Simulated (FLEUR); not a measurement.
# Magnetic state of V2O3 (Karelianite) from several starts, part 2 of 3

Wanted: the moments of V2O3 (Karelianite) and the energy of each order that was tried.

FLEUR MaX-R8.1; PBE with U = 3.2 eV on V d; all-electron FLAPW, Dirac cores, scalar-relativistic bands.

So far, largest spin moment in the muffin-tin sphere (μB): step 2 (run 1 (ferro ++++)) 1.88.

## Step 3: Order 2, typed as antiferro +-+-

Another pattern of signs weighs the neighbour shells otherwise.

Input file inp.xml:

```
<?xml version="1.0" encoding="UTF-8" standalone="no"?>
<fleurInput fleurInputVersion="0.39">
   <comment>
      V2O3
   </comment>
   <calculationSetup>
      <cutoffs Kmax="4.4" Gmax="13.2" GmaxXC="13.2" numbands="0"/>
      <scfLoop itmax="120" minDistance="0.0001" maxIterBroyd="15" imix="Anderson" alpha="0.05" precondParam="0.0" spinf="2.0" sdNocoIR="T"/>
      <coreElectrons ctail="T" frcor="F" kcrel="0" coretail_lmax="0"/>
      <xcFunctional name="pbe" relativisticCorrections="F"/>
      <magnetism jspins="2"/>
      <soc l_soc="F" theta="0.0" phi="0.0" spav="F"/>
      <expertModes spex="0" secvar="F"/>
      <geometryOptimization l_f="F" forcealpha="1.0" forcemix="BFGS" epsdisp="0.00001" epsforce="0.00001"/>
      <ldaU l_linMix="F" mixParam="0.05" spinf="1.0"/>
   </calculationSetup>
   <cell>
      <bzIntegration valenceElectrons="88.0" mode="hist" fermiSmearingEnergy="0.00183747">
         <kPointListSelection listName="default-1"/>
         <xi:include xmlns:xi="http://www.w3.org/2001/XInclude" href="kpts.xml"> </xi:include>
      </bzIntegration>
      <xi:include xmlns:xi="http://www.w3.org/2001/XInclude" href="sym.xml"> </xi:include>
      <bulkLattice scale="1.0">
         <bravaisMatrix>
            <row-1>    4.6789618844907022     2.7013999035429768     8.8199817321534084</row-1>
            <row-2>   -4.6789618844907022     2.7013999035429768     8.8199817321534084</row-2>
            <row-3>    0.0000000000000000    -5.4027998070670566     8.8199817321534084</row-3>
         </bravaisMatrix>
      </bulkLattice>
   </cell>
   <atomSpecies>
      <species name="Vanadium (2.001" element="V" atomicNumber="23">
         <mtSphere radius="2.31" gridPoints="763" logIncrement="0.016"/>
         <atomicCutoffs lmax="8" lnonsphr="6"/>
         <electronConfig flipSpins="F">
            <coreConfig>(1s1/2) (2s1/2) (2p1/2) (2p3/2)</coreConfig>
            <valenceConfig>(3s1/2) (3p1/2) (3p3/2) (4s1/2) (3d3/2) (3d5/2)</valenceConfig>
            <stateOccupation state="(3d3/2)" spinUp="0.7005" spinDown="0.4995"/>
            <stateOccupation state="(3d5/2)" spinUp="1.8" spinDown="0.0"/>
         </electronConfig>
         <energyParameters s="4" p="4" d="3" f="4"/>
         <ldaU l="2" U="3.2" J="0.0" l_amf="F"/>
         <lo type="SCLO" l="0" n="3" eDeriv="0"/>
         <lo type="SCLO" l="1" n="3" eDeriv="0"/>
      </species>
      <species name="Vanadium (-2.001" element="V" atomicNumber="23">
         <mtSphere radius="2.31" gridPoints="763" logIncrement="0.016"/>
         <atomicCutoffs lmax="8" lnonsphr="6"/>
         <electronConfig flipSpins="F">
            <coreConfig>(1s1/2) (2s1/2) (2p1/2) (2p3/2)</coreConfig>
            <valenceConfig>(3s1/2) (3p1/2) (3p3/2) (4s1/2) (3d3/2) (3d5/2)</valenceConfig>
            <stateOccupation state="(3d3/2)" spinUp="0.4995" spinDown="0.7005"/>
            <stateOccupation state="(3d5/2)" spinUp="0.0" spinDown="1.8"/>
         </electronConfig>
         <energyParameters s="4" p="4" d="3" f="4"/>
         <ldaU l="2" U="3.2" J="0.0" l_amf="F"/>
         <lo type="SCLO" l="0" n="3" eDeriv="0"/>
         <lo type="SCLO" l="1" n="3" eDeriv="0"/>
      </species>
      <species name="Oxygen (O)" element="O" atomicNumber="8">
         <mtSphere radius="1.31" gridPoints="433" logIncrement="0.024"/>
         <atomicCutoffs lmax="6" lnonsphr="4"/>
         <electronConfig flipSpins="F">
            <coreConfig>(1s1/2)</coreConfig>
            <valenceConfig>(2s1/2) (2p1/2) (2p3/2)</valenceConfig>
            <stateOccupation state="(2p1/2)" spinUp="0.666667" spinDown="0.666667"/>
            <stateOccupation state="(2p3/2)" spinUp="1.333333" spinDown="1.333333"/>
         </electronConfig>
         <energyParameters s="2" p="2" d="3" f="4"/>
      </species>
   </atomSpecies>
   <atomGroups>
      <atomGroup species="Vanadium (2.001">
         <relPos label="                   1">.3463000000 .3463000000 .3463000000</relPos>
         <relPos label="                   3">-.3463000000 -.3463000000 -.3463000000</relPos>
         <force calculate="T" relaxXYZ="TTT"/>
      </atomGroup>
      <atomGroup species="Vanadium (-2.001">
         <relPos label="                   2">.1537000000 .1537000000 .1537000000</relPos>
         <relPos label="                   4">-.1537000000 -.1537000000 -.1537000000</relPos>
         <force calculate="T" relaxXYZ="TTT"/>
      </atomGroup>
      <atomGroup species="Oxygen (O)">
         <relPos label="                   5">-.4350000000 -.0650000000 1.000/4.000</relPos>
         <relPos label="                   6">1.000/4.000 -.4350000000 -.0650000000</relPos>
         <relPos label="                   7">-.0650000000 1.000/4.000 -.4350000000</relPos>
         <relPos label="                   8">.4350000000 .0650000000 -1.000/4.000</relPos>
         <relPos label="                   9">-1.000/4.000 .4350000000 .0650000000</relPos>
         <relPos label="                  10">.0650000000 -1.000/4.000 .4350000000</relPos>
         <force calculate="T" relaxXYZ="TTT"/>
      </atomGroup>
   </atomGroups>
   <output dos="F" band="F" slice="F">
      <bandDOS minEnergy="-.5*Htr" maxEnergy="0.5*Htr" sigma="0.015" storeEVData="T"/>
      <plotting iplot="0" polar="F">
         <plot TwoD="T" vec1="  1.0  0.0  0.0" vec2="  0.0  1.0  0.0" vec3="  0.0  0.0  1.0" zero="  0.0  0.0  0.0" file="plot"/>
      </plotting>
      <moessbauerParams electricFieldGradient="F" isomerShift="F" coreHyperfine="F" valenceHyperfine="F"/>
   </output>
</fleurInput>
```

Input file crystal.txt:

```
V2O3
&input film=F cartesian=F /
2.47599999999  1.42951926651  4.66733333330
-2.47599999999  1.42951926651  4.66733333330
0.00000000000  -2.85903853301  4.66733333330
1.8897261246
1.0 1.0 1.0

10
23 0.34630000000  0.34630000000  0.34630000000 : 2.001
23 0.15370000000  0.15370000000  0.15370000000 : -2.001
23 0.65370000000  0.65370000000  0.65370000000 : 2.001
23 0.84630000000  0.84630000000  0.84630000000 : -2.001
8 0.56500000000  0.93500000000  0.25000000000
8 0.25000000000  0.56500000000  0.93500000000
8 0.93500000000  0.25000000000  0.56500000000
8 0.43500000000  0.06500000000  0.75000000000
8 0.75000000000  0.43500000000  0.06500000000
8 0.06500000000  0.75000000000  0.43500000000

&kpt div1=6 div2=6 div3=6 gamma=T /
```

Launch:

```bash
$ OMP_NUM_THREADS=1 inpgen -f crystal.txt > inpgen.log  # inp.xml is then edited as shown
$ OMP_NUM_THREADS=1 mpirun -n 4 fleur_MPI > fleur.log
```

The log of the run:

```text
[banner, memory and clock lines left out]
Welcome to FLEUR        (www.flapw.de)
      MaX-Release 8.1          (www.max-centre.eu)

 ========== k-point set info ==========
 Selected k-point list: default-1
 k-point list type: mesh
 6 x 6 x 6
 Number of k points: 40

 ------------Calculation Setup---------------------------
 Number of PE/node        :            4
 Number of OMP-threads    :            1
 k-points in parallel     :            4
 pe's per k-point         :            1
 No of k-point loops      :           10
 Eigenvalue solver        :       lapack
 Number of basis functions:         1044
 Approximate size of matrices (H+S) per k-point:         0.016 GB
 no density matrix found ... skipping LDA+U
 Reset of history
 Iteration:     1   Distance:      29.71710730 me/bohr^3
 Iteration:     2   Distance:      27.23116507 me/bohr^3
 Iteration:     3   Distance:      23.22571915 me/bohr^3
 Iteration:     4   Distance:      12.22301566 me/bohr^3
 Iteration:     5   Distance:      12.73548334 me/bohr^3
 Iteration:     6   Distance:      10.25961879 me/bohr^3
 Iteration:     7   Distance:       3.59357262 me/bohr^3
 Iteration:     8   Distance:       2.94005813 me/bohr^3
 Iteration:     9   Distance:       4.18026195 me/bohr^3
 Invalid elements in DFT+U matrix after mixing:
 Reset of history
 Iteration:    10   Distance:       1.71326236 me/bohr^3
[... 12 iterations left out ...]
 Iteration:    23   Distance:       0.00679700 me/bohr^3
 Iteration:    24   Distance:       0.00284893 me/bohr^3
 Iteration:    25   Distance:       0.00285259 me/bohr^3
 Iteration:    26   Distance:       0.00272063 me/bohr^3
 Iteration:    27   Distance:       0.00117604 me/bohr^3
 Iteration:    28   Distance:       0.00073626 me/bohr^3
 Iteration:    29   Distance:       0.00041013 me/bohr^3
 Iteration:    30   Distance:       0.00039180 me/bohr^3
 Iteration:    31   Distance:       0.00014026 me/bohr^3
 Iteration:    32   Distance:       0.00005061 me/bohr^3

 ********************************************************************
 Run finished successfully
 Stop message:
   all done
 ********************************************************************

--- out.xml (last complete iteration) ---
<iteration numberForCurrentRun="   32" overallNumber="   32">
         [... left out ...]
         <bandgap value="0.9139200838" units="eV"/>
         <sumValenceSingleParticleEnergies value="-37.8318877745" units="Htr"/>
         <FermiEnergy value="0.3262115067" units="Htr"/>
         <valenceDensity>
            <mtCharges spin="1">
               <mtCharge atomType="1" total="6.6293364" s="1.1155689" p="3.1505865" d="2.2910888" f="0.0527833"/>
               <mtCharge atomType="2" total="4.8796931" s="1.1083578" p="3.1435990" d="0.5554803" f="0.0517762"/>
               <mtCharge atomType="3" total="2.0966694" s="0.6440709" p="1.4500806" d="0.0021991" f="0.0002667"/>
            </mtCharges>
            <mtCharges spin="2">
               <mtCharge atomType="1" total="4.8796943" s="1.1083578" p="3.1435991" d="0.5554814" f="0.0517762"/>
               <mtCharge atomType="2" total="6.6293351" s="1.1155688" p="3.1505864" d="2.2910876" f="0.0527833"/>
               <mtCharge atomType="3" total="2.0966693" s="0.6440709" p="1.4500806" d="0.0021991" f="0.0002667"/>
            </mtCharges>
            <spinDependentCharge spin="1" total="44.0000000" interstitial="8.4019247" mtSpheres="35.5980753"/>
            <spinDependentCharge spin="2" total="44.0000000" interstitial="8.4019252" mtSpheres="35.5980748"/>
            <totalCharge value="88.0000000000"/>
         </valenceDensity>
         [... left out ...]
         <magneticMomentsInMTSpheres units="muBohr">
            <globalMagMoment atomType="1" vec="0.00000   0.00000   1.74964"/>
            <localMagMoment atomType="1" vec="0.00000   0.00000   1.74964"/>
            <globalMagMoment atomType="2" vec="0.00000   0.00000  -1.74964"/>
            <localMagMoment atomType="2" vec="0.00000   0.00000  -1.74964"/>
            <globalMagMoment atomType="3" vec="0.00000   0.00000   0.00000"/>
            <localMagMoment atomType="3" vec="0.00000   0.00000   0.00000"/>
         </magneticMomentsInMTSpheres>
         [... left out ...]
         <totalEnergy value="    -4248.7845546912" units="Htr">
            <sumOfEigenvalues value="    -2433.0820624134">
               <coreElectrons value="-2395.2501746389"/>
               <valenceElectrons value="-37.8318877745"/>
            </sumOfEigenvalues>
            <densityCoulombPotentialIntegral value="-6419.3143537206"/>
            <densityEffectivePotentialIntegral value="-6721.2326376766"/>
            <chargeDenXCDenIntegral value="-233.2919632058"/>
            <FockExchangeEnergyValence value="0.0000000000"/>
            <FockExchangeEnergyCore value="0.0000000000"/>
         [... left out ...]
            <dftUCorrection value="-0.4087738597"/>
            <tkbTimesEntropy value="0.0000000000"/>
            <freeEnergy value="-4248.7845546912"/>
            <extrapolationTo0K value="-4248.7845546912"/>
         </totalEnergy>
         [... left out ...]
         <ldaUDensityMatrixConvergence>
            <distance spin="1" distance="0.000003"/>
            <distance spin="2" distance="0.000003"/>
         </ldaUDensityMatrixConvergence>
         <densityConvergence units="me/bohr^3">
            <chargeDensity spin="1" distance="0.0000297988"/>
            <chargeDensity spin="2" distance="0.0000253918"/>
            <overallChargeDensity distance="0.0000506057"/>
            <spinDensity distance="0.0000224609"/>
         </densityConvergence>
      </iteration>
```

Elapsed: 5.7 min, on 4 MPI ranks of Intel Xeon Platinum 8488C (Sapphire Rapids), shared host; peak memory 0.56 GiB; 23 min of CPU time.

Spin moment in the muffin-tin sphere by atom:

```
atom  spin moment in the muffin-tin sphere (μB)
  V1                                       1.75
  V2                                      -1.75
  V3                                       1.75
  V4                                      -1.75
  O5                                       0.00
  O6                                       0.00
  O7                                       0.00
  O8                                       0.00
  O9                                       0.00
 O10                                       0.00
```

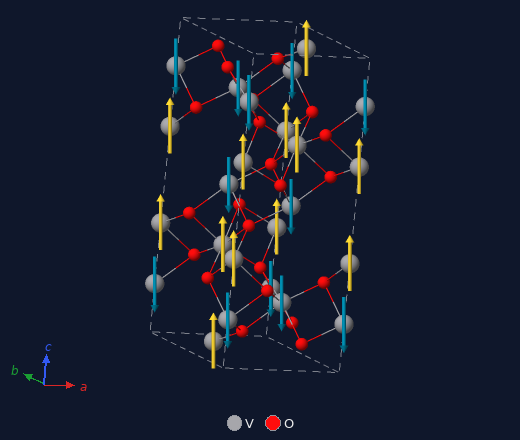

Spin moment in the muffin-tin sphere as arrows, the longest 1.75 μB. Up and down stand for the sign. Arrows give size and sign along the axis of quantisation, drawn up and down the page. The two directions have two colours. Some periodic images of atoms are drawn too.

Numbers from this step:

| Quantity | Value |
| --- | --- |
| free energy | -115615.3176 eV |
| program's band gap on this mesh (in a metal only a level spacing) | 0.9139 eV |
| magnetization | 0 μB |
| final state | antiferromagnetic |

It lies 16.6 meV a seeded atom over the first start, and its largest moment is 1.75 μB against 1.88 μB.

## Step 4: Order 3, typed as antiferro +--+

Another pattern of signs weighs the neighbour shells otherwise.

Edit inp.xml of step 3 so:

```diff
@@ -74,3 +74,3 @@
          <relPos label="                   1">.3463000000 .3463000000 .3463000000</relPos>
-         <relPos label="                   3">-.3463000000 -.3463000000 -.3463000000</relPos>
+         <relPos label="                   4">-.1537000000 -.1537000000 -.1537000000</relPos>
          <force calculate="T" relaxXYZ="TTT"/>
@@ -79,3 +79,3 @@
          <relPos label="                   2">.1537000000 .1537000000 .1537000000</relPos>
-         <relPos label="                   4">-.1537000000 -.1537000000 -.1537000000</relPos>
+         <relPos label="                   3">-.3463000000 -.3463000000 -.3463000000</relPos>
          <force calculate="T" relaxXYZ="TTT"/>
```

Edit crystal.txt of step 3 so:

```diff
@@ -11,4 +11,4 @@
 23 0.15370000000  0.15370000000  0.15370000000 : -2.001
-23 0.65370000000  0.65370000000  0.65370000000 : 2.001
-23 0.84630000000  0.84630000000  0.84630000000 : -2.001
+23 0.65370000000  0.65370000000  0.65370000000 : -2.001
+23 0.84630000000  0.84630000000  0.84630000000 : 2.001
 8 0.56500000000  0.93500000000  0.25000000000
```

The log of the run:

```text
[banner, memory and clock lines left out]
Welcome to FLEUR        (www.flapw.de)
      MaX-Release 8.1          (www.max-centre.eu)

 ========== k-point set info ==========
 Selected k-point list: default-1
 k-point list type: mesh
 6 x 6 x 6
 Number of k points: 32

 [... set-up left out ...]
 no density matrix found ... skipping LDA+U
 Reset of history
 Iteration:     1   Distance:      29.40351082 me/bohr^3
 Iteration:     2   Distance:      27.07330155 me/bohr^3
 Iteration:     3   Distance:      23.16490908 me/bohr^3
 Iteration:     4   Distance:      12.83291216 me/bohr^3
[...]
[... left out ...]
            <freeEnergy value="-4248.7890043177"/>
            <extrapolationTo0K value="-4248.7890043177"/>
         </totalEnergy>
         [... left out ...]
         <ldaUDensityMatrixConvergence>
            <distance spin="1" distance="0.000002"/>
            <distance spin="2" distance="0.000002"/>
         </ldaUDensityMatrixConvergence>
         <densityConvergence units="me/bohr^3">
            <chargeDensity spin="1" distance="0.0000234851"/>
            <chargeDensity spin="2" distance="0.0000234877"/>
            <overallChargeDensity distance="0.0000360081"/>
            <spinDensity distance="0.0000301639"/>
         </densityConvergence>
      </iteration>
```

Wall time 9.9 min (4 MPI ranks); peak memory 0.6 GiB; 40 min of CPU time.

Spin moment in the muffin-tin sphere by atom:

```
atom  spin moment in the muffin-tin sphere (μB)
  V1                                       1.77
  V2                                      -1.77
  V3                                      -1.77
  V4                                       1.77
  O5                                       0.00
  O6                                       0.00
  O7                                       0.00
  O8                                       0.00
  O9                                       0.00
 O10                                       0.00
```

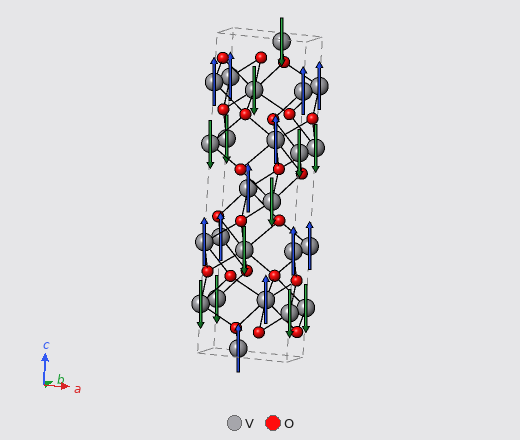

Spin moment in the muffin-tin sphere as arrows, the longest 1.77 μB. Up and down stand for the sign. Arrows give size and sign along the axis of quantisation, drawn up and down the page. The two directions have two colours. Some periodic images of atoms are drawn too.

This step gave:

```
free energy                                                       : -115615.4387 eV
program's band gap on this mesh (in a metal only a level spacing) : 0.8901 eV
magnetization                                                     : 0 μB
final state                                                       : antiferromagnetic
```

It lies 13.6 meV a seeded atom under the first start, and its largest moment is 1.77 μB against 1.88 μB.

## Step 5: Run 4 (antiferro ++--)

An opposed order shows whether neighbours prefer unlike signs.

Edit inp.xml of step 4 so:

```diff
@@ -74,3 +74,3 @@
          <relPos label="                   1">.3463000000 .3463000000 .3463000000</relPos>
-         <relPos label="                   4">-.1537000000 -.1537000000 -.1537000000</relPos>
+         <relPos label="                   2">.1537000000 .1537000000 .1537000000</relPos>
          <force calculate="T" relaxXYZ="TTT"/>
@@ -78,4 +78,4 @@
       <atomGroup species="Vanadium (-2.001">
-         <relPos label="                   2">.1537000000 .1537000000 .1537000000</relPos>
          <relPos label="                   3">-.3463000000 -.3463000000 -.3463000000</relPos>
+         <relPos label="                   4">-.1537000000 -.1537000000 -.1537000000</relPos>
          <force calculate="T" relaxXYZ="TTT"/>
@@ -86,2 +86,5 @@
          <relPos label="                   7">-.0650000000 1.000/4.000 -.4350000000</relPos>
+         <force calculate="T" relaxXYZ="TTT"/>
+      </atomGroup>
+      <atomGroup species="Oxygen (O)">
          <relPos label="                   8">.4350000000 .0650000000 -1.000/4.000</relPos>
```

Edit crystal.txt of step 4 so:

```diff
@@ -10,5 +10,5 @@
 23 0.34630000000  0.34630000000  0.34630000000 : 2.001
-23 0.15370000000  0.15370000000  0.15370000000 : -2.001
+23 0.15370000000  0.15370000000  0.15370000000 : 2.001
 23 0.65370000000  0.65370000000  0.65370000000 : -2.001
-23 0.84630000000  0.84630000000  0.84630000000 : 2.001
+23 0.84630000000  0.84630000000  0.84630000000 : -2.001
 8 0.56500000000  0.93500000000  0.25000000000
```

The log of the run:

```text
[banner, memory and clock lines left out]
Welcome to FLEUR        (www.flapw.de)
      MaX-Release 8.1          (www.max-centre.eu)

 ========== k-point set info ==========
 Selected k-point list: default-1
 k-point list type: mesh
 6 x 6 x 6
 Number of k points: 32

 [... set-up left out ...]
 no density matrix found ... skipping LDA+U
 Reset of history
 Iteration:     1   Distance:      29.62007387 me/bohr^3
 Iteration:     2   Distance:      27.30109668 me/bohr^3
 Iteration:     3   Distance:      23.31012180 me/bohr^3
 Iteration:     4   Distance:      11.95222030 me/bohr^3
[...]
[... left out ...]
            <freeEnergy value="-4248.7417043456"/>
            <extrapolationTo0K value="-4248.7405740692"/>
         </totalEnergy>
         [... left out ...]
         <ldaUDensityMatrixConvergence>
            <distance spin="1" distance="0.000004"/>
            <distance spin="2" distance="0.000004"/>
         </ldaUDensityMatrixConvergence>
         <densityConvergence units="me/bohr^3">
            <chargeDensity spin="1" distance="0.0000343330"/>
            <chargeDensity spin="2" distance="0.0000344376"/>
            <overallChargeDensity distance="0.0000644843"/>
            <spinDensity distance="0.0000238994"/>
         </densityConvergence>
      </iteration>
```

It took 15 min on 4 MPI ranks; peak memory 0.59 GiB; 59 min of CPU time.

Numbers from this step:

- free energy: -115614.1516 eV
- program's band gap on this mesh (in a metal only a level spacing): 2.00e-4 eV
- magnetization: 0 μB
- final state: antiferromagnetic
- largest moment: 1.750 μB

It lies 308 meV a seeded atom over the first start (under a U so large a difference can come mostly from another filling of the orbitals), and its largest moment is 1.75 μB against 1.88 μB.

(Part 2 of 3 ends here.)

[Logs and program files are shortened in this print: banners, set-up blocks, solver, clock and traceback lines can be left out without a mark of their own.]

[Logs are printed without paths, hosts, clocks, repeated set-up lines and the standing remarks that a program may print on its own settings, such as how far it seeks lower states.]

[Hosts, paths, dates, database ids (printed as entryN), source tags and the programs' standing remarks are cut or masked in the printed files.]

[Where a cell is said to come from a database of computed structures, the database is the Materials Project.]
